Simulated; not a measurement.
# The valence band of Ce as photoemission sees it, part 5 of 5

Wanted: projected DOS of Ce, weighted into photoemission and X-ray emission spectra, at several levels of theory.

DFT, PBE, plane-wave PAW, default files, scalar-relativistic (the session's first sound run).

So far. Step 2 (Self-consistent run, DOS and bands): At this lattice the functional leaves a pressure of -4.9 GPa, which narrows the bands against the functional's own equilibrium. At the Fermi level the DOS is 4.53 states/eV a cell, and on the broadened curves Ce 4f holds 66 % of the total there. Step 3 (With spin–orbit coupling): Of the bands kept, 3 cross the Fermi level on this path (spinor bands, one electron each).

In doubt: a part-filled 4f shell, where there is one, can sit in one of many states, so energies may not be the lowest and differences between runs may mislead; derivatives with an open 4f shell can jump between states, which bears on forces and vibrations.

**9. Other settings: scf.algorithm = "density_mixing" and hamiltonian.hubbard**

This step: DFT, PBE, plane-wave PAW, default files, scalar-relativistic; changed: scf.algorithm = "density_mixing", hamiltonian.hubbard = {"sites": [{"species": "Ce", "l": "f", "u_eff": 4.0}], "double_counting": "fll"}.

Some settings are changed to see whether the read-outs move.

Contents of input.yaml:

```yaml
crystal:
  lattice:
    - [0.0, 2.5806, 2.5806]
    - [2.5806, 0.0, 2.5806]
    - [2.5806, 2.5806, 0.0]
  atoms:
    - { symbol: Ce, position: [0.0, 0.0, 0.0], spin: 1.0 }
magnetization:
  spin_polarized: true
kpoints:
  mp_grid: { grid: [14, 14, 14] }
scf:
  occupations: { method: fermi_dirac, width: 0.05 }
  n_extra_bands: 8
  algorithm: density_mixing
hamiltonian:
  xc: pbe
  pseudopotentials: { kind: paw }
  hubbard: { sites: [{ species: Ce, l: f, u_eff: 4.0 }], double_counting: fll }
output:
  forces: true
  stress: true
  dos:
    projected: true
    de: 0.05
    e_range: [-28, 12]
    nscf_kmesh: { grid: [24, 24, 24] }
```

On the command line:

```
$ dft run input.yaml --threads 2 --pin off --max-ram 4096MiB --backend cpu --events-out ev --progress --plain --runs-dir out
```

Numbers of over 12 decimals in the logs are rounded to 6 here.

Output:

```text
[...]
Crystal: 1 atoms, lattice volume = 34.371 Å³
Basis set: ecut = 420 eV, 645 PW (Γ), exchange–correlation on 50×50×50 points (8 copies of the dense FFT grid, shifted against one another)
Bands: 18, of which v1, the nominal top of the filled ones, is band 6 counted from 1 (5 counted from 0)
Symmetry: 48 space group operations
[...]
k-points: 104 of 2744
[...]
SCF iter   1: F=—  HF=-6575.986974 eV  |F-HF|=—  |Δ(HF+E_count)|=         —  Δρ=1.01e-1 (↑3.96e-2 ↓1.01e-1)  dr2=2.55e0  dr2_m=4.42e-1  M=1.040 μB ∫|m|=1.040 μB  β_m=0.30  ethr=3.10e-3  ⟨swp⟩=5.5  Hψ=18550  notcnv=0  defer=111
[...]
SCF iter   6: F=—  HF=-6574.847681 eV  |F-HF|=—  |Δ(HF+E_count)|=   2.82e-4  Δρ=2.14e-4 (↑2.14e-4 ↓1.67e-4)  dr2=1.07e-5  dr2_m=9.58e-6  M=1.180 μB ∫|m|=1.180 μB  β_m=0.93  ethr=8.42e-7  ⟨swp⟩=2.2  Hψ=6187  notcnv=0
Bands: 14, of which v1, the nominal top of the filled ones, is band 6 counted from 1 (5 counted from 0)
Symmetry: 16 space group operations
k-points: 244 of 2744
[...]
SCF iter   1: F=—  HF=-6574.855504 eV  |F-HF|=—  |Δ(HF+E_count)|=         —  Δρ=2.27e-2 (↑2.27e-2 ↓1.21e-3)  dr2=3.54e-2  dr2_m=4.35e-2  M=1.217 μB ∫|m|=1.223 μB  ethr=8.33e-6  ⟨swp⟩=8.0  Hψ=44117  notcnv=0  defer=18
[...]
SCF iter   8: F=-6574.863032 eV  HF=-6574.863032 eV  |F-HF|=6.56e-9  |Δ(HF+E_count)|=   1.03e-7  Δρ=2.74e-6 (↑2.58e-6 ↓2.74e-6)  dr2=3.48e-10  dr2_m=2.09e-9  M=1.251 μB ∫|m|=1.266 μB  ethr=3.64e-10  ⟨swp⟩=2.2  Hψ=21803  notcnv=0
SCF 1 converged in 8 iterations: F = -6574.863032 eV  dr2 = 3.48e-10
[...]
SCF converged after 14 iterations (6 of them in the search for the orbital order of the open f shells)
Magnetization: 1.2511 μB (6.6255 up, 5.3745 down)
Absolute magnetization: 1.2552 μB (∫|ρ↑−ρ↓|, with the PAW one-centre terms)
[...]
Per-site moments (μB) at R_I (Å): [(1.139923, 1.505427)]
Free energy (F): -6574.863032 eV
[...]
Internal energy: -6574.849457 eV  (E = F + TS)
E sigma→0 (E₀):  -6574.856245 eV
Entropy (-TS):   -0.013575 eV (-13.575 meV/atom)
Fermi energy:    12.418045 eV
[...]
--- Stress (GPa, compression-positive) ---
        2.256907       0.000000       0.000000
        0.000000       1.334651       0.000000
        0.000000       0.000000       2.256907
  P = ⅓ Tr σ = 1.9495 GPa (19.495 kbar)
--- Band table (eV; the first three rows and the last of 488) ---
  k-point 0 ↑: bands = [... 2 lower, -4.4864, -4.4864, 8.8104, 10.6993, 13.7064, 13.7064, 13.8060, 14.4368, ... 4 higher]
  k-point 1 ↑: bands = [... 2 lower, -4.4962, -4.4960, 8.9726, 10.6797, 13.4875, 13.7859, 13.8255, 14.5150, ... 4 higher]
  k-point 2 ↑: bands = [... 2 lower, -4.5226, -4.5224, 9.4096, 10.6307, 13.1041, 13.9236, 13.9517, 14.4949, ... 4 higher]
  k-point 243 ↓: bands = [... 2 lower, -4.5857, -4.5857, 10.2997, 10.8971, 15.1507, 15.1800, 15.1800, 15.5109, ... 4 higher]
Occupation matrices written to <dir>
```

Elapsed: 34 s, on 2 threads of Arm Neoverse V2, shared host; peak memory 0.89 GiB; 66 s of CPU time.

This step gave:

```
free energy                                    : -6574.8630 eV
energy at zero smearing                        : -6574.8562 eV
smearing term TS                               : 0.01358 eV
Fermi energy                                   : 12.42 eV
magnetization                                  : 1.251 μB
absolute magnetization                         : 1.255 μB
site moments                                   : 1.140 μB
symmetry operations                            : 16
pressure                                       : 1.949 GPa
share of occupied states in no projected shell : 0.001 of the occupied states in the window
DOS at the Fermi level                         : 1.679 states/eV/cell
```

The DOS has structure finer than the step of the table below, so its rows give means over 2 eV, whole bins alone (the curve runs from -19.8 to 2.08 eV). Peaks (eV: height): total -18.0: 3.02, -17.6: 4.43, -17.1: 5.53, -2.0: 5.67; Ce 5d -1.0: 1.55, 0.0: 1.48, 1.6: 1.53; Ce 4f -2.0: 4.99; Ce 6s -17.6: 0.0780, -2.0: 0.298, -1.4: 0.384, 1.1: 0.172; Ce 6p* 0.0: 0.0634, 1.2: 0.0819, 2.0: 0.104.

* holds the states left over by the projection beside any projected weight of its own. DOS against E, zero at the Fermi level; means over each step; values in states/eV/cell:

```tsv
E (eV)	total	Ce 5d	Ce 4f	Ce 6s	Ce 6p*	Ce 5p
-18	2.18	0.0419	0.00107	0.0254	0	2.12
-16	0.815	0.00656	3.4e-4	0.00121	0	0.807
-14	0	0	0	0	0	0
-12	0	0	0	0	0	0
-10	0	0	0	0	0	0
-8	0	0	0	0	0	0
-6	0	0	0	0	0	0
-4	0.0102	6.3e-5	0	0.00994	1.7e-4	0
-2	1.27	0.530	0.499	0.223	0.0175	0
0	1.48	1.24	0.0877	0.0972	0.0491	0
```

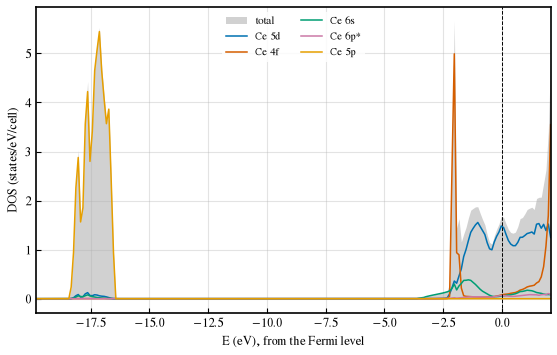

DOS against E.

Maxima picked by a test of local sharpness, so broad peaks and shoulders can be missing; peaks within 0.45 eV of a curve's cut are left out. Valence peaks, by row:

```tsv
photon energy (eV)	binding energy (eV)	height (% of the maximum within 13 eV)	main shell	its share (%)
21.2	1	100	Ce 5d	99.58
100	17.2	10.24	Ce 5p	98.59
100	2	100	Ce 4f	99.53
1487	17.2	235	Ce 5p	99.24
1487	2	100	Ce 4f	84.49
1487	1.05	58.54	Ce 5d	88.57
5950	17.2	1086	Ce 5p	99.67
5950	1.1	100	Ce 5d	81.76
8048	17.2	1326	Ce 5p	99.71
8048	1.15	100	Ce 5d	74.55
```

Spectra as before, but with a recipe of its own (widths, and in some runs the light), which changes peak heights and what is resolved: Gaussian 0.45 eV, Lorentzian 0.05 eV plus 0.05 times the binding energy, unpolarised light, analyser at 54.7°, Fermi edge at 77 K; some photon energies differ too.

The two runs compared:

```tsv
quantity	this run	base run	difference
DOS at the Fermi level (states/eV/cell)	1.6792	4.5272	-2.85
```

**10. Outcome**

| Quantity | Value |
| --- | --- |
| least gap on the mesh and the path | under 0.05 eV or none |
| strongest listed peak within 13 eV of the zero, at 1486.7 eV | 0.2 eV binding, mostly Ce 4f |
| strongest listed peak within 13 eV of the zero, at 21.2 eV | 0.9 eV binding, mostly Ce 5d |
| Ce 4f centre of the filled part | -0.38 eV (1.1 states an atom) |
| PBE (12 s on 2 threads) | no clear gap, highest Al Kα peak within 13 eV at 0.2 eV (Ce 4f) |
| spin–orbit (3.1 min on 2 threads) | no clear gap, highest Al Kα peak within 13 eV at 0.2 eV (Ce 4f) |
| +U (37 s on 2 threads) | no clear gap, highest Al Kα peak within 13 eV at 2.5 eV (Ce 4f) |
| RPBE (11 s on 2 threads) | no clear gap, highest Al Kα peak within 13 eV at 0.2 eV (Ce 4f) |
| LDA (12 s on 2 threads) | no clear gap, highest Al Kα peak within 13 eV at 0.2 eV (Ce 4f) |
| another hubbard u (59 s on 2 threads) | no clear gap, highest Al Kα peak within 13 eV at 0.9 eV (Ce 4f) |
| other settings #2 (34 s on 2 threads) | no clear gap, highest Al Kα peak within 13 eV at 2.0 eV (Ce 4f) |

**Reading.** Ce is without a gap at the base level, and its valence spectrum changes with photon energy as the shells' cross sections do. At 21.2 eV the valence spectrum has its highest listed peak within 10.8 eV at 0.9 eV (Ce 5d). At 1486.7 eV the valence spectrum has its highest listed peak within 13 eV at 0.2 eV (Ce 4f), and the deeper Ce 5p line at 17.2 eV is higher still (without the spin–orbit splitting that a measurement shows). The shell named is the one with most of the intensity, cross sections included, not always the one with most states there. At 21.2 eV the area is led by Ce 5d (96 %), at 8047.8 eV by Ce 5p (95 %), a shell that the model's window at 21.2 eV leaves out. Kohn–Sham levels aren't quasiparticle energies, so peak positions are approximate. Each run has its own recipe for the spectra (widths, photon energies, in some runs the light), so peak heights and places can differ between runs for that reason too. The state is magnetic, reached from one typed start; no other magnetic start was tried. Band theory can't give the multiplets or the screened and unscreened peaks that open f shells show in photoemission, so the f part is a rough guide.

[Logs are printed without paths, hosts, clocks, repeated set-up lines and the standing remarks that a program may print on its own settings, such as how far it seeks lower states.]

[Hosts, paths, dates, database ids (printed as entryN), source tags and the programs' standing remarks are cut or masked in the printed files.]

[Maps of the electrostatic potential energy from the program leave out the sawtooth potential of an applied field or a dipole correction, so their vacuum need not be flat; work functions include it.]

[Peak lists hold at most the 14 tallest peaks of each spectrum; further lines can be left out.]
